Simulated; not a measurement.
# GaNa+ (quartet): one geometry, many settings at distance Ga1–Na2 = 11.786 Å

What do other methods and options give for GaNa+ (quartet) at this geometry, and how long do they take?

Computed with an electronic-structure code, Gaussian basis. Level: the settings change from run to run.

48 further runs of the same task are left out: 15 for a known fault of the program, 29 that didn't finish, 4 set aside as unsound or not needed. Runs told in other sessions of the task aren't counted.

## 1. The system

The geometry derives from a PBE0/def2-TZVP stationary point (not a proven minimum). One bond is set to the value named and the two fragments are kept rigid. No spin-orbit coupling is included. The filled d shell of Ga may be among the frozen orbitals whatever the setting's name suggests.

2 atoms, charge 1, spin multiplicity 4.

Atoms are counted from 1 here; the program's logs count them from 0.

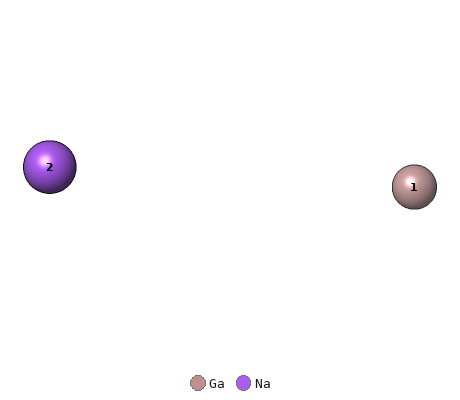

The structure; gallium pink, sodium purple; atoms are numbered from 1 in the order of the file.

## 2. BCCD on UHF/cc-pVTZ

The input, in.yaml:

```yaml
crystal:
  periodic: [false, false, false]
  atoms:
    - {symbol: Ga, position_ang: [0.000000, 0.000000, 0.000000]}
    - {symbol: Na, position_ang: [0.000000, 0.000000, 11.786000]}
basis:
  gaussian: {orbitals: cc-pVTZ}
total_charge: 1
magnetization: {spin_polarized: true, initial_magnetization: 3}
correlation: {method: bccd, electrons: outside_noble_gas, diis_vectors: 4}
accuracy: high
```

Command:

```
$ dft run in.yaml --threads 1 --pin off --events-out ev --progress --plain --max-ram 2393MiB
```

Log:

```text
Functional definition: HF
  name "HF"
  cite "Fock, Z. Phys. 61, 126 (1930) doi:10.1007/BF01340294"
  parent pbe
  exchange = exact_x
  correlation = 0
814 factors; integrals over basis functions are off by at most 4.2e-9 eV
mean field evaluation 1: about -56730.8110 eV, gradient 4.5e0 eV
mean field evaluation 2: about -56730.8322 eV, gradient 4.4e0 eV
mean field evaluation 4: about -56730.9767 eV, gradient 5.4e-1 eV
mean field evaluation 8: about -56730.9802 eV, gradient 9.7e-4 eV
mean field evaluation 16: about -56730.9431 eV, gradient 2.1e0 eV
mean field evaluation 32: about -56730.9802 eV, gradient 4.6e-7 eV
mean field evaluation 64: about -56730.9630 eV, gradient 3.1e-1 eV
mean field evaluation 96: about -56730.9788 eV, gradient 6.8e-2 eV
mean field evaluation 128: about -56728.7035 eV, gradient 5.3e0 eV
mean field evaluation 160: about -56729.0929 eV, gradient 1.1e-2 eV
mean field evaluation 192: about -56730.8419 eV, gradient 4.5e0 eV
mean field evaluation 224: about -56729.0928 eV, gradient 1.9e-2 eV
mean field evaluation 256: about -56729.0921 eV, gradient 1.3e-3 eV
mean field evaluation 288: about -56729.0483 eV, gradient 2.5e0 eV
mean field -56730.98024708 eV, -2084.8250704406 hartree, gradient 4.0e-8 eV, S^2 3.752322; 12 other end points of the search recorded, 0 dependent functions left out
determinant -56730.98024708 eV, -2084.8250704406 hartree, with singles and doubles -56731.29544001 eV, -2084.8366535672 hartree
determinant -56730.96110409 eV, -2084.8243669489 hartree, with singles and doubles -56731.27846169 eV, -2084.8360296255 hartree
determinant -56729.09286420 eV, -2084.7557103993 hartree, with no singles and doubles
determinant -56729.09205950 eV, -2084.7556808271 hartree, with no singles and doubles
determinant -56730.98024708 eV, -2084.8250704406 hartree, with singles and doubles -56731.30306314 eV, -2084.8369337119 hartree
determinant -56730.96110409 eV, -2084.8243669489 hartree, with singles and doubles -56731.28404853 eV, -2084.8362349381 hartree
determinant -56730.98024708 eV, -2084.8250704406 hartree, with singles and doubles -56731.30307323 eV, -2084.8369340827 hartree
determinant -56730.96110409 eV, -2084.8243669489 hartree, with singles and doubles -56731.28405852 eV, -2084.8362353052 hartree
19 core orbitals not correlated: weight in the atoms' cores, before any rotation towards them, 1.000 or more for the frozen orbitals, at most 0.000 for the correlated occupied ones
reference -56730.98024708 eV, -2084.8250704406 hartree; 3, 0 occupied and 55, 58 virtual orbitals, 814 factors
second order -0.21494952 eV of doubles, -0.00000000 eV of singles
cycle   1  -0.32281182 eV  change    1.4e-5 eV  update   1.1e-4
cycle   2  -0.32280566 eV  change    6.2e-6 eV  update   3.5e-5
cycle   3  -0.32280822 eV  change   -2.6e-6 eV  update   4.1e-6
cycle   4  -0.32280832 eV  change   -9.3e-8 eV  update   5.8e-7
cycle   5  -0.32280830 eV  change    1.8e-8 eV  update   1.1e-7
cycle   6  -0.32280829 eV  change    7.2e-9 eV  update   6.2e-8
cycle   7  -0.32280829 eV  change   -2.8e-9 eV  update   3.0e-8
cycle   8  -0.32280830 eV  change   -8.0e-9 eV  update   1.2e-8
cycle   9  -0.32280830 eV  change    1.0e-9 eV  update   5.7e-9
cycle  10  -0.32280829 eV  change    7.6e-9 eV  update   1.6e-8
cycle  11  -0.32280829 eV  change    4.2e-9 eV  update   6.7e-9
cycle  12  -0.32280829 eV  change   7.8e-10 eV  update   1.3e-9
cycle  13  -0.32280829 eV  change   2.7e-10 eV  update  5.5e-10
cycle  14  -0.32280829 eV  change   1.3e-10 eV  update  1.3e-10
Total energy: -56731.30305537 eV, -2084.8369334264 hartree
```

Wall time 13 s (1 thread of Arm Neoverse V1, shared host).

From the report: ⟨S²⟩ of the determinant 3.752 (pure quartet: 3.75); correlation -0.3228 eV; largest double amplitude 0.07.

## 3. CCSDT(Q)/cc-pVTZ-DK

The input, in.yaml:

```yaml
crystal:
  periodic: [false, false, false]
  atoms:
    - {symbol: Ga, position_ang: [0.000000, 0.000000, 0.000000]}
    - {symbol: Na, position_ang: [0.000000, 0.000000, 11.786000]}
basis:
  gaussian: {orbitals: cc-pVTZ-DK, fitting: {mean_field: def2-universal-jkfit}}
total_charge: 1
magnetization: {spin_polarized: false, initial_magnetization: 3}
hamiltonian: {xc: {name: PBE0}}
correlation: {method: ccsdt_q, electrons: outside_noble_gas}
```

Same command.

Log:

```text
Functional definition: PBE0
  name "PBE0"
  cite "Adamo & Barone, J. Chem. Phys. 110, 6158 (1999) doi:10.1063/1.478522"
  cite "Perdew, Burke & Ernzerhof, Phys. Rev. Lett. 77, 3865 (1996) doi:10.1103/PhysRevLett.77.3865"
  parent pbe
  parameter a = 0.25
  parameter kappa = 0.804
  parameter beta = 0.06672455060314922
  exchange = (1 - a)*pbe_x(kappa = kappa, mu = beta*pi^2/3) + a*exact_x
  correlation = pbe_c(beta = beta)
378 factors; integrals over basis functions are off by at most 3.1e-1 eV
mean field evaluation 1: about -57296.2219 eV, gradient 4.6e0 eV
mean field evaluation 2: about -57296.2217 eV, gradient 4.6e0 eV
mean field evaluation 4: about -57294.2791 eV, gradient 4.9e0 eV
mean field evaluation 8: about -57296.3738 eV, gradient 2.5e0 eV
mean field evaluation 16: about -57296.4343 eV, gradient 1.8e0 eV
mean field evaluation 32: about -57296.5542 eV, gradient 1.4e-3 eV
mean field evaluation 64: about -57296.5523 eV, gradient 1.3e-2 eV
mean field evaluation 96: about -57296.5542 eV, gradient 1.6e-2 eV
mean field evaluation 128: about -57296.5424 eV, gradient 1.9e-2 eV
mean field evaluation 160: about -57296.5509 eV, gradient 1.9e-1 eV
mean field evaluation 192: about -57296.5341 eV, gradient 1.2e0 eV
mean field evaluation 224: about -57296.5523 eV, gradient 6.9e-4 eV
mean field -57296.55422805 eV, -2105.6095308817 hartree, gradient 2.6e-6 eV, S^2 3.750000; 13 other end points of the search recorded, 0 dependent functions left out
mean field evaluation 256: about -57251.3425 eV, gradient 2.1e-1 eV
19 core orbitals not correlated: weight in the atoms' cores, before any rotation towards them, 1.000 or more for the frozen orbitals, at most 0.000 for the correlated occupied ones
reference -57250.60155564 eV, -2103.9208013183 hartree; 3, 0 occupied and 55, 58 virtual orbitals, 378 factors
second order -0.23537309 eV of doubles, -0.33540720 eV of singles
cycle   1  -0.54253936 eV  change   -1.9e-1 eV  update   1.2e-1
cycle   2  -0.65406250 eV  change   -1.1e-1 eV  update   8.2e-2
cycle   3  -0.72267737 eV  change   -6.9e-2 eV  update   5.7e-2
cycle   4  -0.85981792 eV  change   -1.4e-1 eV  update   4.0e-2
cycle   5  -0.83138475 eV  change    2.8e-2 eV  update   5.6e-3
cycle   6  -0.84366845 eV  change   -1.2e-2 eV  update   5.5e-3
cycle   7  -0.84678631 eV  change   -3.1e-3 eV  update   1.5e-3
cycle   8  -0.84685867 eV  change   -7.2e-5 eV  update   1.2e-4
cycle   9  -0.84692078 eV  change   -6.2e-5 eV  update   2.5e-5
cycle  10  -0.84690167 eV  change    1.9e-5 eV  update   9.1e-6
cycle  11  -0.84690293 eV  change   -1.3e-6 eV  update   2.3e-6
cycle  12  -0.84690289 eV  change    4.4e-8 eV  update   8.3e-7
cycle  13  -0.84690328 eV  change   -3.9e-7 eV  update   3.9e-7
cycle  14  -0.84690326 eV  change    2.0e-8 eV  update   2.0e-7
cycle  15  -0.84690326 eV  change    6.3e-9 eV  update   1.0e-7
cycle  16  -0.84690326 eV  change   -4.7e-9 eV  update   3.9e-8
perturbative correction 0.00000000 eV, 0.0000000000 hartree
WARN: these amplitudes may be one of several solutions (largest doubles amplitude 0.07, level shift 3.62 eV)
Total energy: -57251.44845890 eV, -2103.9519244391 hartree
Relativity: scalar
```

It took 56 s on 1 thread of Arm Neoverse V1, shared host; peak memory 0.46 GiB.

From the report: correlation -0.8469 eV; T1 0.208; largest double amplitude 0.07. The orbitals are Kohn-Sham ones, so correlation energy and T1 don't compare with those on Hartree-Fock orbitals. The report flags that the cluster equations may have other roots.

## 4. CCSDT(Q)/B on UHF/cc-pVTZ-DK

The input, in.yaml:

```yaml
crystal:
  periodic: [false, false, false]
  atoms:
    - {symbol: Ga, position_ang: [0.000000, 0.000000, 0.000000]}
    - {symbol: Na, position_ang: [0.000000, 0.000000, 11.786000]}
basis:
  gaussian: {orbitals: cc-pVTZ-DK}
total_charge: 1
magnetization: {spin_polarized: true, initial_magnetization: 3}
correlation: {method: ccsdt_q_b, electrons: outside_noble_gas}
output: {forces: true}
```

Launched as before.

Log:

```text
Functional definition: HF
  name "HF"
  cite "Fock, Z. Phys. 61, 126 (1930) doi:10.1007/BF01340294"
  parent pbe
  exchange = exact_x
  correlation = 0
712 factors; integrals over basis functions are off by at most 1.2e-7 eV
mean field evaluation 1: about -57251.1880 eV, gradient 4.6e0 eV
mean field evaluation 2: about -57251.1929 eV, gradient 4.6e0 eV
mean field evaluation 4: about -57251.3442 eV, gradient 5.6e-1 eV
mean field evaluation 8: about -57251.3476 eV, gradient 2.2e-4 eV
mean field evaluation 16: about -57251.3476 eV, gradient 2.2e-2 eV
mean field evaluation 32: about -57250.9027 eV, gradient 4.6e0 eV
mean field evaluation 64: about -57251.3478 eV, gradient 3.3e-2 eV
mean field evaluation 96: about -57251.3286 eV, gradient 7.5e-3 eV
mean field evaluation 128: about -57249.4686 eV, gradient 1.1e-1 eV
mean field evaluation 160: about -57249.4687 eV, gradient 1.4e-2 eV
mean field evaluation 192: about -57251.3525 eV, gradient 2.3e-1 eV
mean field evaluation 224: about -57251.3286 eV, gradient 1.4e-6 eV
mean field -57251.34756061 eV, -2103.9482164954 hartree, gradient 2.0e-6 eV, S^2 3.752573; 11 other end points of the search recorded, 0 dependent functions left out
determinant -57251.34756061 eV, -2103.9482164954 hartree, with singles and doubles -57251.66327742 eV, -2103.9598188742 hartree
determinant -57251.32857572 eV, -2103.9475188133 hartree, with singles and doubles -57251.64655012 eV, -2103.9592041572 hartree
determinant -57249.46873104 eV, -2103.8791707819 hartree, with no singles and doubles
determinant -57249.46794235 eV, -2103.8791417982 hartree, with no singles and doubles
determinant -57251.34756061 eV, -2103.9482164954 hartree, with singles and doubles -57251.67080654 eV, -2103.9600955642 hartree
determinant -57251.32857572 eV, -2103.9475188133 hartree, with singles and doubles -57251.65192820 eV, -2103.9594017980 hartree
determinant -57251.34756061 eV, -2103.9482164954 hartree, with singles and doubles -57251.67081606 eV, -2103.9600959140 hartree
determinant -57251.32857572 eV, -2103.9475188133 hartree, with singles and doubles -57251.65193766 eV, -2103.9594021455 hartree
19 core orbitals not correlated: weight in the atoms' cores, before any rotation towards them, 1.000 or more for the frozen orbitals, at most 0.000 for the correlated occupied ones
reference -57251.34756061 eV, -2103.9482164954 hartree; 3, 0 occupied and 55, 58 virtual orbitals, 712 factors
second order -0.21633983 eV of doubles, -0.00000000 eV of singles
cycle   1  -0.28480305 eV  change   -6.8e-2 eV  update   2.7e-2
cycle   2  -0.32560419 eV  change   -4.1e-2 eV  update   1.1e-2
cycle   3  -0.32662914 eV  change   -1.0e-3 eV  update   1.3e-3
cycle   4  -0.32674095 eV  change   -1.1e-4 eV  update   2.2e-4
cycle   5  -0.32668982 eV  change    5.1e-5 eV  update   3.6e-5
cycle   6  -0.32671240 eV  change   -2.3e-5 eV  update   6.1e-6
cycle   7  -0.32670749 eV  change    4.9e-6 eV  update   1.6e-6
cycle   8  -0.32670705 eV  change    4.4e-7 eV  update   5.7e-7
cycle   9  -0.32670816 eV  change   -1.1e-6 eV  update   3.2e-7
cycle  10  -0.32670798 eV  change    1.8e-7 eV  update   1.0e-7
cycle  11  -0.32670798 eV  change  -5.9e-10 eV  update   4.1e-8
cycle  12  -0.32670797 eV  change    6.5e-9 eV  update   1.6e-8
cycle  13  -0.32670797 eV  change    2.2e-9 eV  update   6.5e-9
perturbative correction 0.00000000 eV, 0.0000000000 hartree
the calculation of the forces begins
Total energy: -57251.67426859 eV, -2103.9602227919 hartree
Relativity: scalar
Atom 0 at     0.000000     0.000000     0.000000 Å, force    -0.000000     0.000000     0.002425 eV/Å
Atom 1 at     0.000000     0.000000    11.786000 Å, force    -0.000000     0.000000    -0.002425 eV/Å
Dipole moment:     0.000000    -0.000000     8.652958 e Å
```

Wall time 63 s (1 thread of Arm Neoverse V1, shared host); peak memory 0.72 GiB.

From the report: ⟨S²⟩ of the determinant 3.753 (pure quartet: 3.75); correlation -0.3267 eV; T1 0.003; largest double amplitude 0.06.

## 5. The runs in one table

 † marks a result that the program doubts.

```
                                   level         correlated  functions  energy (eV)  time
                     BCCD on UHF/cc-pVTZ  outside noble gas         77  -56731.3031  13 s
CCSDT(Q)/cc-pVTZ-DK (on PBE0 orbitals) †  outside noble gas         77  -57251.4485  56 s
            CCSDT(Q)/B on UHF/cc-pVTZ-DK  outside noble gas         77  -57251.6743  63 s
```

## 6. Summary of results

| quantity | value |
| --- | --- |
| runs | 3 |
| quickest | BCCD on UHF/cc-pVTZ, 13 s |
| slowest | CCSDT(Q)/B on UHF/cc-pVTZ-DK, 63 s |

In words: Total energies in different bases, with other cores or another treatment of relativity can't be set against each other. «valence» and «outside noble gas» are the program's key words; the logs give how many orbitals each freezes, and for Ga to Kr the 3d shell needn't follow the word's plain sense. CCSDT(Q)/B on UHF/cc-pVTZ-DK took 5 times as long as BCCD on UHF/cc-pVTZ; the jobs differ in more than the method.
